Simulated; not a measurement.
# C3H4O2S: a short trajectory

What does C3H4O2S do in its first 30 fs with a Nosé-Hoover thermostat, with the temperature set to 700 K?

Computed with an electronic-structure code, Gaussian basis. Level: r2SCAN/6-31G*.

## (1) The geometry

An earlier PBE0-D4/def2-TZVP relaxation fixed the geometry.

SMILES `O=S1(=O)C=CC1`, 10 atoms, charge 0, spin multiplicity 1.

Atoms are counted from 1 here; the program's logs count them from 0.

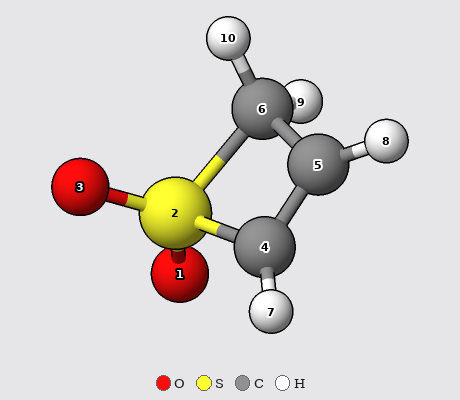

The structure; oxygen red, sulfur yellow, carbon grey, hydrogen white; atoms are numbered from 1 in the order of the file.

## (2) Dynamics

File in.yaml:

```yaml
crystal:
  periodic: [false, false, false]
  atoms:
    - {symbol: O, position_ang: [-0.893327, -1.414923, 1.482313]}
    - {symbol: S, position_ang: [0.137242, -0.967698, 0.592816]}
    - {symbol: O, position_ang: [1.397226, -1.649722, 0.568668]}
    - {symbol: C, position_ang: [-0.460537, -0.539454, -1.015952]}
    - {symbol: C, position_ang: [-0.251117, 0.761391, -0.825330]}
    - {symbol: C, position_ang: [0.313874, 0.844722, 0.569841]}
    - {symbol: H, position_ang: [-0.845972, -1.137932, -1.828435]}
    - {symbol: H, position_ang: [-0.434913, 1.588943, -1.498970]}
    - {symbol: H, position_ang: [-0.314082, 1.342706, 1.309697]}
    - {symbol: H, position_ang: [1.351616, 1.171967, 0.645350]}
basis:
  gaussian: {orbitals: "6-31G*"}
hamiltonian: {xc: {name: r2SCAN}}
md: {timestep: 1 fs, n_steps: 30, ensemble: nvt_nose_hoover, temperature: 700, initial_velocities: maxwell_boltzmann, seed: 879}
```

Run with:

```
$ dft run in.yaml --threads 4 --pin off --events-out ev --progress --plain --max-ram 10444MiB
```

Output, cut to the lines that bear on the results:

```text
Functional definition: r2SCAN
  name "r2SCAN"
  cite "Furness, Kaplan, Ning, Perdew & Sun, J. Phys. Chem. Lett. 11, 8208 (2020) doi:10.1021/acs.jpclett.0c02405"
  cite "Furness, Kaplan, Ning, Perdew & Sun, J. Phys. Chem. Lett. 11, 9248 (2020) doi:10.1021/acs.jpclett.0c03077"
  parent r2scan
[...]
1149 factors; their error is unknown
[...]
mean field -18097.33885431 eV, -665.0649360792 hartree, gradient 5.8e-5 eV, S^2 0.000000; 0 other end points of the search recorded, 0 dependent functions left out
[...]
reference -18097.33886049 eV, -665.0649363063 hartree; 27, 27 occupied and 75, 75 virtual orbitals, 1149 factors
md step     0: t =     0.00 fs  T =   700.0 K  F+E_penalty+E_count = -18097.33885431 eV  E_kin = 0.723856 eV  conserved = -18096.61499832 eV  (30 SCF iters)
[...]
md step     7: t =     7.00 fs  T =   259.3 K  F+E_penalty+E_count = -18096.87265286 eV  E_kin = 0.268092 eV  conserved = -18096.60488962 eV  (34 SCF iters)
[...]
md step    14: t =    14.00 fs  T =   430.8 K  F+E_penalty+E_count = -18097.05282968 eV  E_kin = 0.445440 eV  conserved = -18096.60960807 eV  (34 SCF iters)
[...]
md step    21: t =    21.00 fs  T =   396.0 K  F+E_penalty+E_count = -18097.01492676 eV  E_kin = 0.409482 eV  conserved = -18096.61211259 eV  (34 SCF iters)
[...]
md step    28: t =    28.00 fs  T =   275.2 K  F+E_penalty+E_count = -18096.87896296 eV  E_kin = 0.284591 eV  conserved = -18096.60529979 eV  (35 SCF iters)
[...]
md step    29: t =    29.00 fs  T =   321.9 K  F+E_penalty+E_count = -18096.92654678 eV  E_kin = 0.332895 eV  conserved = -18096.60538787 eV  (34 SCF iters)
[...]
md step    30: t =    30.00 fs  T =   409.9 K  F+E_penalty+E_count = -18097.02034925 eV  E_kin = 0.423899 eV  conserved = -18096.60922024 eV  (51 SCF iters)
Total energy: -18097.02035550 eV, -665.0532314637 hartree
Atom 0 at    -0.933085    -1.441190     1.519817 Å, force    -0.155638    -0.655610     0.925247 eV/Å
Atom 1 at     0.138214    -0.994336     0.646613 Å, force    -1.803400     2.372356    -1.958524 eV/Å
Atom 2 at     1.419087    -1.643020     0.472372 Å, force     1.160267    -0.821791     0.481451 eV/Å
Atom 3 at    -0.500044    -0.526201    -0.993764 Å, force     1.126097    -0.272088    -0.796114 eV/Å
Atom 4 at    -0.174151     0.772539    -0.926306 Å, force    -0.081636    -0.728199     2.866891 eV/Å
Atom 5 at     0.275894     0.920442     0.593700 Å, force    -0.753205    -0.573855    -0.448838 eV/Å
Atom 6 at    -0.621098    -1.125760    -1.898818 Å, force    -0.474468    -0.155349     0.282399 eV/Å
Atom 7 at    -0.262005     1.513444    -1.687642 Å, force     0.057845     0.686894    -0.383361 eV/Å
Atom 8 at    -0.435585     1.412534     1.334294 Å, force     0.920739    -0.393600    -0.979229 eV/Å
Atom 9 at     1.334691     1.130236     0.756409 Å, force     0.003398     0.541242     0.010077 eV/Å
Dipole moment:    -0.049828     0.729800    -0.479202 e Å
```

It took 54 s on 4 threads of Arm Neoverse V2, shared host.

## (3) Frames and traces

Every 2 steps, with energies from the start:

```tsv
time (fs)	T (K)	potential (meV)	conserved (meV)	C5–C6 (Å)
0.0	700	0.0	0.00	1.508
2.0	598	113.9	8.05	1.471
4.0	508	202.6	3.92	1.440
6.0	349	369.1	6.36	1.423
8.0	226	501.4	11.16	1.421
10.0	319	397.7	3.22	1.433
12.0	341	381.1	8.06	1.459
14.0	431	286.0	5.39	1.494
16.0	496	217.5	3.02	1.533
18.0	416	306.9	8.90	1.571
20.0	416	303.8	4.21	1.602
22.0	331	395.0	5.98	1.624
24.0	240	493.9	9.39	1.635
26.0	277	451.6	4.50	1.634
28.0	275	459.9	9.70	1.619
30.0	410	318.5	5.78	1.592
```

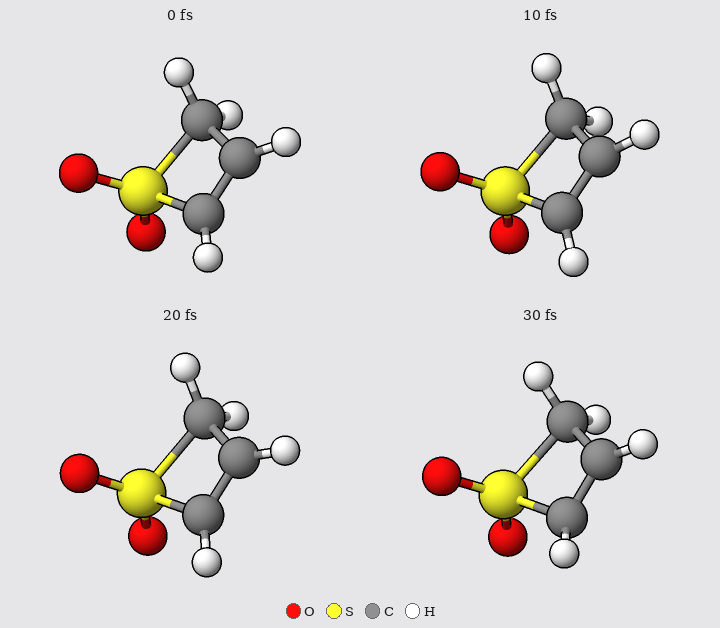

Four frames; sticks are those of the first frame.

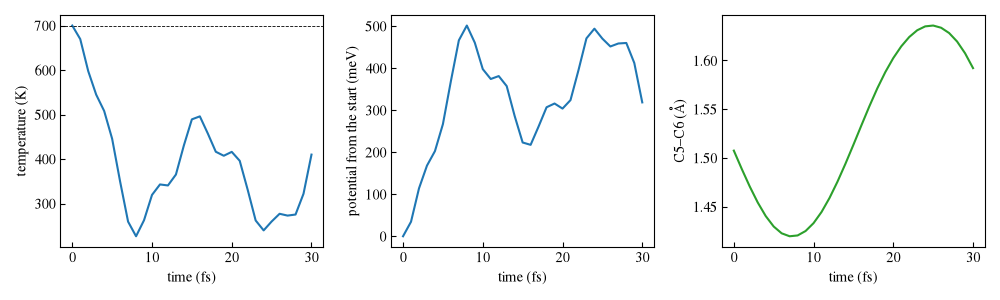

Temperature (the set value dashed), potential energy and the bond that swings most.

Positions (Å) and forces (eV/Å) at 30.0 fs:

```xyz
10

O    -0.933   -1.441    1.520   -0.156   -0.656    0.925
S     0.138   -0.994    0.647   -1.803    2.372   -1.959
O     1.419   -1.643    0.472    1.160   -0.822    0.481
C    -0.500   -0.526   -0.994    1.126   -0.272   -0.796
C    -0.174    0.773   -0.926   -0.082   -0.728    2.867
C     0.276    0.920    0.594   -0.753   -0.574   -0.449
H    -0.621   -1.126   -1.899   -0.474   -0.155    0.282
H    -0.262    1.513   -1.688    0.058    0.687   -0.383
H    -0.436    1.413    1.334    0.921   -0.394   -0.979
H     1.335    1.130    0.756    0.003    0.541    0.010
```

## (4) Summary of results

```
                              quantity                          value
                                length             30 steps of 1.0 fs
     temperature, first and last frame                     700, 410 K
              temperature, second half  mean 358 K, from 240 to 496 K
                swing of the potential                        501 meV
largest change of the conserved energy                      11.16 meV
                        range of C5–C6               1.420 to 1.636 Å
```

In words: From 700 K at the start the temperature swings between 226 and 700 K: with 10 atoms there is no steady value. The conserved energy moves by 11.16 meV, 2.2 % of the potential's swing, so the step is short enough for this stretch. C5–C6 swings most, by 0.22 Å; no bond breaks. A run of 30 fs gives no averages.
